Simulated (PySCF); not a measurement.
# HCN (hydrogen cyanide) at CAM-B3LYP/cc-pVTZ

What is the vertical singlet–triplet gap of HCN (hydrogen cyanide) at CAM-B3LYP/cc-pVTZ? 

The results are computed with PySCF 2.14.0.

3 further runs of the same task are left out: 3 set aside as unsound or not needed.

**The experiment to reproduce.**

From NIST CCCBDB, for the gas: dipole moment 2.98 D.

The runs below are set against these values where they give the same quantity.

### Step 1. Starting point

HCN has 3 atoms, charge 0, and is taken as a singlet. As SMILES, `C#N`. The shape is that of a PBE0-D4/def2-TZVP optimisation.

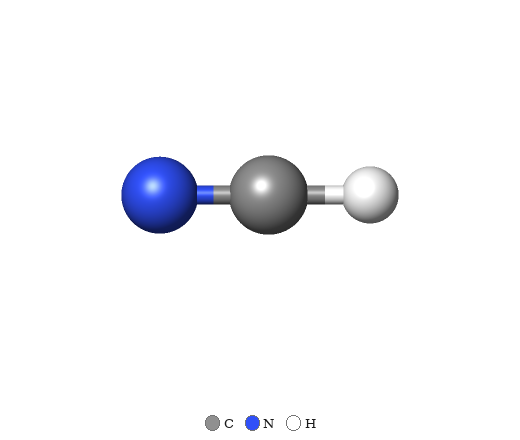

Viewed from a chosen angle; carbon grey, nitrogen blue, hydrogen white.

### Step 2. A single-point energy at CAM-B3LYP/cc-pVTZ

Input file calc.py:

```python
from pyscf import gto, dft

mol = gto.Mole()
mol.atom = '''
C     -0.010582    -0.046109    -0.010582
N      0.476211     2.004999     0.482258
H     -0.465629    -1.958890    -0.471487
'''
mol.basis = 'cc-pvtz'
mol.max_memory = 1860
mol.unit = 'bohr'
mol.verbose = 4
mol.build()

mf = dft.RKS(mol)
mf.xc = 'cam-b3lyp'
mf.grids.level = 5
mf.conv_tol = 1e-10
mf.kernel()
if not mf.converged:
    mf = mf.newton().run(mf.mo_coeff, mf.mo_occ)

e_final = mf.e_tot
print('E(%s) = %.9f' % ('CAM-B3LYP', e_final))
```

Started as:

```console
OMP_NUM_THREADS=1 python calc.py
```

What it wrote:

```text
PySCF version 2.14.0

[INPUT] num. atoms = 3
[INPUT] num. electrons = 14
[INPUT] charge = 0
[INPUT] spin (= nelec alpha-beta = 2S) = 0
[INPUT] symmetry False subgroup None
[INPUT] Mole.unit = bohr
[INPUT] Symbol           X                Y                Z      unit          X                Y                Z       unit  Magmom
[INPUT]  1 C     -0.005599753246  -0.024399832018  -0.005599753246 AA   -0.010582000000  -0.046109000000  -0.010582000000 Bohr   0.0
[INPUT]  2 N      0.252000008789   1.060999778717   0.255199943384 AA    0.476211000000   2.004999000000   0.482258000000 Bohr   0.0
[INPUT]  3 H     -0.246400255543  -1.036599946699  -0.249500175645 AA   -0.465629000000  -1.958890000000  -0.471487000000 Bohr   0.0

nuclear repulsion = 24.0441761526551
number of shells = 24
number of NR pGTOs = 100
number of NR cGTOs = 74
basis = cc-pvtz
ecp = {}

******** <class 'pyscf.dft.rks.RKS'> ********
method = RKS
initial guess = minao
damping factor = 0
level_shift factor = 0
DIIS = <class 'pyscf.scf.diis.CDIIS'>
diis_start_cycle = 1
diis_space = 8
diis_damp = 0
SCF conv_tol = 1e-10
SCF conv_tol_grad = None
SCF max_cycles = 50
direct_scf = True
direct_scf_tol = 1e-13
XC library pyscf.dft.libxc version 7.0.0
    S. Lehtola, C. Steigemann, M. J.T. Oliveira, and M. A.L. Marques.,  SoftwareX 7, 1–5 (2018)
XC functionals = cam-b3lyp
    T. Yanai, D. P. Tew, and N. C. Handy.,  Chem. Phys. Lett. 393, 51 (2004)
radial grids:
    Treutler-Ahlrichs [JCP 102, 346 (1995); DOI:10.1063/1.469408] (M4) radial grids

becke partition: Becke, JCP 88, 2547 (1988); DOI:10.1063/1.454033
pruning grids: <function nwchem_prune>
grids dens level: 5
symmetrized grids: False
atomic radii adjust function: <function treutler_atomic_radii_adjust>
small_rho_cutoff = 0
Set gradient conv threshold to 1e-05
Initial guess from minao.
tot grids = 108632
init E= -93.4820695156022
  HOMO = -0.406700086157105  LUMO = -0.00824395188702838  gap/eV = 10.84254
cycle= 1 E= -93.3688333415523  delta_E= 0.113  |g|= 0.409  |ddm|= 1.26
  HOMO = -0.349028139569979  LUMO = 0.0433748272235501  gap/eV = 10.67783
cycle= 2 E= -93.2879792775992  delta_E= 0.0809  |g|= 0.773  |ddm|= 0.604
  HOMO = -0.427786667400242  LUMO = 0.0613591136775137  gap/eV = 13.31033
cycle= 3 E= -93.4131112743196  delta_E= -0.125  |g|= 0.0336  |ddm|= 0.357
  HOMO = -0.438621839798235  LUMO = 0.0580850223452889  gap/eV = 13.51608
cycle= 4 E= -93.4133676112993  delta_E= -0.000256  |g|= 0.0108  |ddm|= 0.0319
  HOMO = -0.435745380423924  LUMO = 0.0605382149902162  gap/eV = 13.50456
cycle= 5 E= -93.413393690942  delta_E= -2.61e-05  |g|= 0.0017  |ddm|= 0.00699
  HOMO = -0.436145473568063  LUMO = 0.0601541536521164  gap/eV = 13.50500
cycle= 6 E= -93.4133946745828  delta_E= -9.84e-07  |g|= 0.000371  |ddm|= 0.00215
  HOMO = -0.43614793193536  LUMO = 0.0601267439113683  gap/eV = 13.50432
cycle= 7 E= -93.4133947160135  delta_E= -4.14e-08  |g|= 2.92e-05  |ddm|= 0.000503
  HOMO = -0.43614846591275  LUMO = 0.0601283961569938  gap/eV = 13.50438
cycle= 8 E= -93.413394716264  delta_E= -2.5e-10  |g|= 3.32e-06  |ddm|= 4.43e-05
  HOMO = -0.436148533305837  LUMO = 0.0601284924135215  gap/eV = 13.50439
cycle= 9 E= -93.4133947162673  delta_E= -3.38e-12  |g|= 2.96e-07  |ddm|= 7.89e-06
  HOMO = -0.436148457353183  LUMO = 0.0601285393835017  gap/eV = 13.50438
Extra cycle  E= -93.4133947162674  delta_E= -2.84e-14  |g|= 1.6e-07  |ddm|= 1.63e-06
converged SCF energy = -93.4133947162674
E(CAM-B3LYP) = -93.413394716
```

Run time: 7.5 s. Hardware: 1 thread of Arm Neoverse V1, shared host; peak memory 0.34 GiB.

### Step 3. The triplet at the same level

Input file input.py:

```python
from pyscf import gto, dft

mol = gto.M(
    atom=[
    ('C', (-0.005600, -0.024400, -0.005600)),
    ('N', (0.252000, 1.061000, 0.255200)),
    ('H', (-0.246400, -1.036600, -0.249500)),
],
    max_memory=1860,
    spin=2,
    charge=0,
    basis='cc-pvtz',
    verbose=3,
)

mf = dft.UKS(mol)
mf.xc = 'cam-b3lyp'
mf.grids.level = 5
mf.conv_tol = 1e-10
mf.kernel()
if not mf.converged:
    mf = mf.newton().run(mf.mo_coeff, mf.mo_occ)

etot = mf.e_tot
print('Final energy', etot)
```

Started as:

```console
OMP_NUM_THREADS=1 python input.py
```

What it wrote:

```text
WARN: HOMO -0.00824408342315954 >= LUMO -0.406699844577361

WARN: HOMO -0.188755083593483 >= LUMO -0.197267753433303

WARN: HOMO -0.190698988978315 >= LUMO -0.193835650846424

converged SCF energy = -93.166842031386  <S^2> = 2.0057512  2S+1 = 3.0038317
Final energy -93.16684203138595
```

It took 14 s on 1 thread of Arm Neoverse V1, shared host; peak memory 0.35 GiB.

### Step 4. Summary of results

Level: CAM-B3LYP/cc-pVTZ.

```
                                        quantity         value
                           singlet: total energy  -93.41339 Eh
                          singlet: dipole moment        3.04 D
                            singlet: HOMO energy     -11.87 eV
                            singlet: LUMO energy       1.64 eV
                          singlet: HOMO–LUMO gap      13.50 eV
                           triplet: total energy  -93.16684 Eh
                          triplet: dipole moment        2.33 D
     triplet: HOMO energy (highest over α and β)      -5.19 eV
      triplet: LUMO energy (lowest over α and β)      -5.05 eV
                                   triplet: ⟨S²⟩         2.006
vertical energy of the triplet above the singlet      6.709 eV
```

In words: At this shape the triplet lies 6.71 eV (155 kcal/mol) above the singlet. At CAM-B3LYP/cc-pVTZ: Experiment gives 2.98 D for the dipole moment (NIST CCCBDB), so the computed value is 0.06 D (1.9 %) too high. Mulliken charges (triplet) run from -0.17 on C1 to +0.16 on H3.
